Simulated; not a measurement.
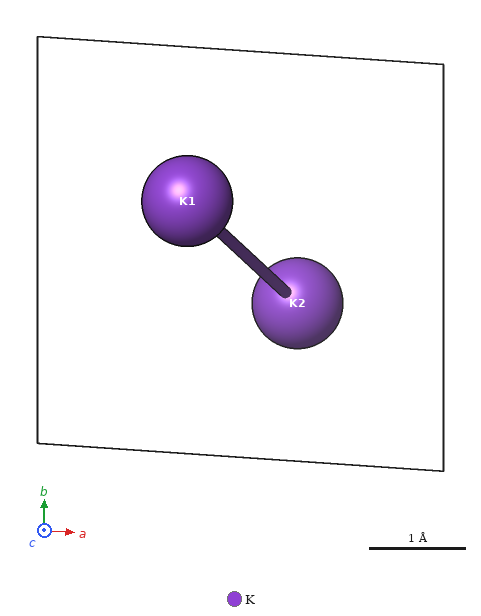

The input geometry (ball-and-stick view of the cell of the calculation, along the c axis; atoms are numbered from 1 in the order of the input). Near neighbours in the crystal (not all of them lie inside the picture): K has 6 K at 4.41 to 4.46 Å.

**Single-point calculation of K**

System: K (P-1, 2 atoms in the cell).
Method: DFT PBE, scalar-relativistic, plane waves, PAW, no spin polarisation.

The structure derives from a Materials Project entry. Figures and captions count atoms from 1; the log counts them from 0 in places.

**Input file**
```yaml
crystal:
  lattice:
    - [4.414424752, 0.0, 0.0]
    - [-0.0015065291, 4.4190526552, 0.0]
    - [-2.1457294154, -2.1873041691, 8.0101231435]
  atoms:
    - { symbol: K, position: [0.3688105, 0.6209596, 0.75064014] }
    - { symbol: K, position: [0.6402950001, 0.3883093827, 0.2680861639] }
basis:
  ecutwfc: 420
  fft_grid_basis: typed
kpoints:
  mp_grid: { grid: [8, 8, 4] }
hamiltonian:
  xc: pbe
  pseudopotentials: { kind: paw }
scf:
  occupations: { method: gaussian, width: 0.05 }
output:
  forces: true
  stress: true
  eigenvalues: true
  bader: true
  write_density: true
  volumetric_format: npy
```

Machine: 1 thread of Arm Neoverse N1, 98 GiB of memory available, shared host.

Run as:
```bash
dft run input.yaml --threads 1 --pin off --max-ram 2560MiB --backend cpu --events-out ev --progress --plain --runs-dir out
```

**Output**
```
Engine: dft, aarch64-unknown-linux-gnu
Pseudopotentials: kind: paw
Pseudopotential: K, paw, valence charge 9, recommended cutoff 420 eV (normal), K.paw
Functional definition: PBE
  parameter kappa = 0.804
  parameter beta = 0.06672455060314922
  exchange = pbe_x(kappa = kappa, mu = beta*pi^2/3)
  correlation = pbe_c(beta = beta)
Crystal: 2 atoms, lattice volume = 156.258 Å³
Basis set: ecut = 420 eV, 3079 PW (Γ), exchange–correlation on 60×60×120 points (8 copies of the dense FFT grid, shifted against one another)
Bands: 13, of which v1, the nominal top of the filled ones, is band 9 counted from 1 (8 counted from 0)
Symmetry: 2 space group operations
Space group: P-1 (ITA 2), of the structure as read, at distance tolerance 5.4e-5 Å
k-points: 132 of 256
Non-local potential: K, projectors of the file, l = 0: 3, l = 1: 2, l = 2: 2
PAW form: soft (Blöchl's): semilocal exchange-correlation on the pseudo side does not see the compensation charge
PAW one-centre angular grid: K, 110 points (default); XC on 64 Gauss nodes
Initial density: superposition of atomic densities (neutral atoms: chi_scale 0, normalization atom), corrected by the library's trained network
Initial wavefunctions: pseudopotential atomic-orbital guess
Functional: x = pbe(κ = 0.804, μ = 0.2195149727645171), c = pbe(β = 0.06672455060314922)
SCF iter   1: F=—  HF=-3075.438577 eV  |F-HF|=—  |Δ(HF+E_count)|=         —  Δρ=5.53e-4  dr2=9.27e-4  ethr=1.77e-3  ⟨swp⟩=6.2  Hψ=11566  notcnv=0
preconditioner: auto → Kerker (q_TF=auto, 1.903 Å⁻¹)  [metal: Δε(μ)=0.041 eV  Ē_g=2.491 eV  σ=0.050 eV  W_gap=0.38  n_scr=20 (ndim 8)  ℏωp=4.2 eV  f_vac=0.000  D(μ)=1.91/eV (n_scr^D=10)]
SCF iter   2: F=—  HF=-3075.438046 eV  |F-HF|=—  |Δ(HF+E_count)|=   5.30e-4  Δρ=3.95e-4  dr2=5.78e-4  ethr=5.15e-6  ⟨swp⟩=2.1  Hψ=3485  notcnv=0
SCF iter   3: F=—  HF=-3075.438403 eV  |F-HF|=—  |Δ(HF+E_count)|=   3.57e-4  Δρ=2.43e-4  dr2=1.41e-4  ethr=3.21e-6  ⟨swp⟩=2.1  Hψ=2651  notcnv=0
SCF iter   4: F=—  HF=-3075.438421 eV  |F-HF|=—  |Δ(HF+E_count)|=   1.76e-5  Δρ=1.78e-4  dr2=7.22e-5  ethr=7.82e-7  ⟨swp⟩=1.8  Hψ=1827  notcnv=0
SCF iter   5: F=—  HF=-3075.438421 eV  |F-HF|=—  |Δ(HF+E_count)|=   1.46e-7  Δρ=1.13e-4  dr2=1.21e-5  ethr=4.01e-7  ⟨swp⟩=2.0  Hψ=2884  notcnv=0
SCF iter   6: F=—  HF=-3075.438417 eV  |F-HF|=—  |Δ(HF+E_count)|=   3.89e-6  Δρ=1.03e-5  dr2=4.00e-7  ethr=6.72e-8  ⟨swp⟩=2.0  Hψ=2750  notcnv=0
SCF iter   7: F=—  HF=-3075.438417 eV  |F-HF|=—  |Δ(HF+E_count)|=   3.58e-8  Δρ=8.13e-6  dr2=1.48e-7  ethr=5.56e-10  ⟨swp⟩=6.0  Hψ=8286  notcnv=0
SCF iter   8: F=-3075.438417 eV  HF=-3075.438417 eV  |F-HF|=3.90e-8  |Δ(HF+E_count)|=   3.26e-8  Δρ=5.76e-6  dr2=5.07e-8  ethr=5.56e-10  ⟨swp⟩=4.0  Hψ=6042  notcnv=0
SCF 1 converged in 8 iterations: F = -3075.438417 eV  dr2 = 5.07e-8
  greatest PAW one-centre occupation: 0.988 electrons in one spin orbital (limit 2), on the K atom at site 1 (counted from 0), in its partial waves of l = 0
```

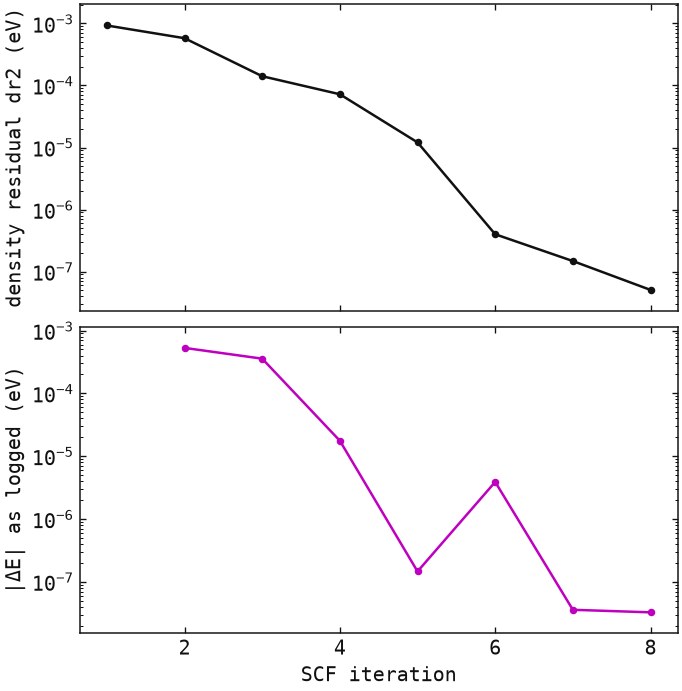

Convergence of the self-consistent field: density residual dr2 and size of the energy change against the SCF iteration. The residual falls at every step.

```
SCF converged after 8 iterations
Free energy (F): -3075.438417 eV
Harris-Foulkes:  -3075.438417 eV  (|F-HF|=3.90e-8)
Internal energy: -3075.436029 eV  (E = F + TS)
E sigma→0 (E₀):  -3075.437223 eV
Entropy (-TS):   -0.002388 eV (-1.194 meV/atom)
Fermi energy:    1.607566 eV
--- Per-component energies (eV) ---
  E_band       = -291.642257
  E_kinetic    = 504.189978
  E_local      = -1553.265507  (includes V_loc(G=0)·N_el)
  E_nonlocal   = 25.921600
  E_hartree    = 557.607170
  E_xc         = -267.386910
  E_vxc        = -325.909383  (∫ρ·V_xc dr)
  E_paw        = -1563.700938  (= ΣΔE_a)
  E_vpaw       = -57.802194  (= ΣTr[D̂ρ^β])
  E_aug_tail   = -0.000007  (compensation charges beyond the density's cutoff)
  E_ewald      = -778.801417
  E_smearing   = -0.002388  (= −TS)
  E_closure    = 0.000000  (closes the sum)
  Σ components = -3075.438417   (vs F -3075.438417, Δ=0.00e0)
--- Forces (eV/Å), atoms counted from 1 ---
  atom   1  K     -0.00101102     0.00075395     0.05750672
  atom   2  K      0.00101102    -0.00075395    -0.05750672
  max |Σ_I F_I| component: 0.00e0 eV/Å
--- Stress (GPa, compression-positive) ---
        0.050673       0.018097       0.005035
        0.018097      -0.055074      -0.029038
        0.005035      -0.029038      -0.069162
  P = ⅓ Tr σ = -0.0245 GPa (-0.245 kbar)
--- Band table (eV; the first three rows and the last of 132) ---
  k-point 0: bands = ["-30.7147", "-30.7108", "-14.2314", "-14.1689", "-14.1631", "-14.1631", "-14.1613", "-14.1601", "-0.5384", "1.7809", "1.9642", "4.6759", "4.6772"]
  k-point 1: bands = ["-30.7142", "-30.7113", "-14.2219", "-14.1704", "-14.1699", "-14.1667", "-14.1598", "-14.1595", "-0.3714", "0.8866", "2.9699", "4.4634", "4.6699"]
  k-point 2: bands = ["-30.7134", "-30.7120", "-14.2049", "-14.1871", "-14.1715", "-14.1682", "-14.1587", "-14.1581", "0.0729", "0.1638", "3.8765", "4.0156", "4.8056"]
  k-point 131: bands = ["-30.7070", "-30.7068", "-14.2287", "-14.2274", "-14.2205", "-14.2199", "-14.1778", "-14.1758", "2.8657", "2.8852", "3.4941", "3.5025", "4.0476"]
--- Bader charges: 2 sites ---
  site symbol  charge [e]  shift [e]
     0      K      0.0000     0.0000
     1      K      0.0000     0.0000
  estimated error of the sums over rays = 4.1e-5 e
```

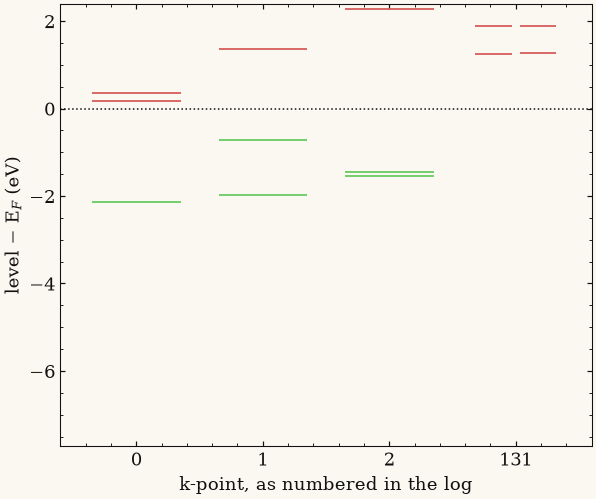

Kohn–Sham levels near the Fermi level (dotted) at the few k-points that the log prints; levels within 0.02 eV of each other stand side by side. The system is metallic on the full mesh.

**Key numbers**

- outcome: converged
- space group (tolerance 0.01 Å): P-1 (2)
- electrons treated: 18
- free energy: −3075.4384 eV
- Fermi energy: 1.608 eV
- gap on the k-point mesh: none (metallic)
- pressure: −0.02 GPa
- largest force (length of the vector): 0.058 eV/Å
- wall time: 42 s
- peak memory: 0.48 GiB
